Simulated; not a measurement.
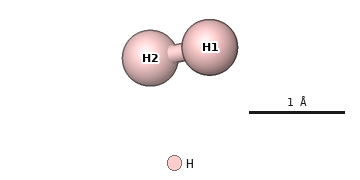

Figure 1. The input geometry (ball-and-stick view, seen at a tilt; atoms are numbered from 1 in the order of the input). Bond lengths as drawn: H–H 0.75 Å.

Geometry relaxation of H$_{2}$

The run: geometry relaxation of H$_{2}$. Method and program: RKS PBE0-D4/def2-TZVP.

Figures and captions count atoms from 1; the log counts them from 0 in places.

The input
```yaml
crystal:
  periodic: [false, false, false]
  atoms:
    - {symbol: H, position_ang: [-0.078071, 0.559743, -2.518860]}
    - {symbol: H, position_ang: [0.395485, 1.027773, -2.180940]}
basis:
  gaussian: {orbitals: def2-TZVP}
hamiltonian: {xc: pbe0, dispersion: d4}
relax: {f_tol: 0.005, max_steps: 200}
```

Run on 4 threads of Arm Neoverse N1, 23 GiB of memory available, shared host.

Launch command:
```bash
dft run in.yaml --threads 4 --pin off --events-out ev --progress --plain --max-ram 9574MiB
```

Output
```
Functional definition: PBE0
  name "PBE0"
  cite "Adamo & Barone, J. Chem. Phys. 110, 6158 (1999) doi:10.1063/1.478522"
  cite "Perdew, Burke & Ernzerhof, Phys. Rev. Lett. 77, 3865 (1996) doi:10.1103/PhysRevLett.77.3865"
  parent pbe
  parameter a = 0.25
  parameter kappa = 0.804
  parameter beta = 0.06672455060314922
  exchange = (1 - a)*pbe_x(kappa = kappa, mu = beta*pi^2/3) + a*exact_x
  correlation = pbe_c(beta = beta)
88 factors; their error is unknown
mean field evaluation 1: about -31.7044 eV, gradient 5.1e0 eV
mean field evaluation 2: about -31.7888 eV, gradient 7.4e-1 eV
mean field evaluation 4: about -31.7886 eV, gradient 6.0e-2 eV
mean field evaluation 8: about -31.7886 eV, gradient 1.7e-5 eV
mean field -31.78864731 eV, -1.1682112414 hartree, gradient 1.7e-5 eV, S^2 0.000000; 0 other end points of the search recorded, 0 dependent functions left out
the calculation of the forces begins
reference -31.78866317 eV, -1.1682118245 hartree; 1, 1 occupied and 11, 11 virtual orbitals, 88 factors
relax step   1: F+E_penalty+E_count = -31.79025403 eV  Δ(F+E_penalty+E_count) = +0.000e0 eV  max|allowed force component| = 1.236e-2 eV/Å  Δτ_max = 0.0000 Å  (15 SCF iters, accepted)
these checks for a lower state are left out or cut short: starts, cluster_reference, orbital_swaps, neighbouring_geometries, increment
88 factors; their error is unknown
mean field -31.78865275 eV, -1.1682114415 hartree, gradient 2.2e-5 eV, S^2 0.000000; 0 other end points of the search recorded, 0 dependent functions left out
the calculation of the forces begins
reference -31.78866861 eV, -1.1682120244 hartree; 1, 1 occupied and 11, 11 virtual orbitals, 88 factors
relax step   2: F+E_penalty+E_count = -31.79025929 eV  Δ(F+E_penalty+E_count) = -5.269e-6 eV  max|allowed force component| = 3.163e-4 eV/Å  Δτ_max = 0.0003 Å  (11 SCF iters, accepted)
88 factors; their error is unknown
mean field evaluation 16: about -31.7887 eV, gradient 2.2e-5 eV
mean field -31.78865275 eV, -1.1682114415 hartree, gradient 2.2e-5 eV, S^2 0.000000; 1 other end points of the search recorded, 0 dependent functions left out
the calculation of the forces begins
reference -31.78866861 eV, -1.1682120244 hartree; 1, 1 occupied and 11, 11 virtual orbitals, 88 factors
Total energy: -31.79027516 eV, -1.1682710638 hartree
Atom 0 at    -0.077904     0.559908    -2.518741 Å, force     0.000316     0.000313     0.000226 eV/Å
Atom 1 at     0.395318     1.027608    -2.181059 Å, force    -0.000316    -0.000313    -0.000226 eV/Å
Dipole moment:     0.000000     0.000000     0.000000 e Å
```

Trajectory as extended XYZ (Å, eV, eV/Å), 2 frames, from step=1 to step=2
```
2
Properties=species:S:1:pos:R:3:forces:R:3 step=1 energy=-31.79025
H    -0.0781    0.5597   -2.5189    0.0124   0.0122   0.0088
H     0.3955    1.0278   -2.1809   -0.0124  -0.0122  -0.0088
2
Properties=species:S:1:pos:R:3:forces:R:3 step=2 energy=-31.79026
H    -0.0779    0.5599   -2.5187    0.0003   0.0003   0.0002
H     0.3953    1.0276   -2.1811   -0.0003  -0.0003  -0.0002
```

Summary

```json
{"quantity": "outcome", "value": "converged"}
{"quantity": "total energy", "value": "−31.7903 eV"}
{"quantity": "mean-field energy", "value": "−31.7887 eV"}
{"quantity": "dispersion energy", "value": "−0.0016 eV"}
{"quantity": "SCF solution under orbital rotations", "value": "stable"}
{"quantity": "largest force (length of the vector) at the end", "value": "under 0.001 eV/Å"}
{"quantity": "dipole moment", "value": "0.00 D"}
{"quantity": "peak memory", "value": "0.41 GiB"}
```

The PBE0-D4/def2-TZVP relaxation behind this (2 atoms in its input) took 0.2 s (wall time) on 4 threads of Arm Neoverse N1. The machine was shared, and the program was a development build.
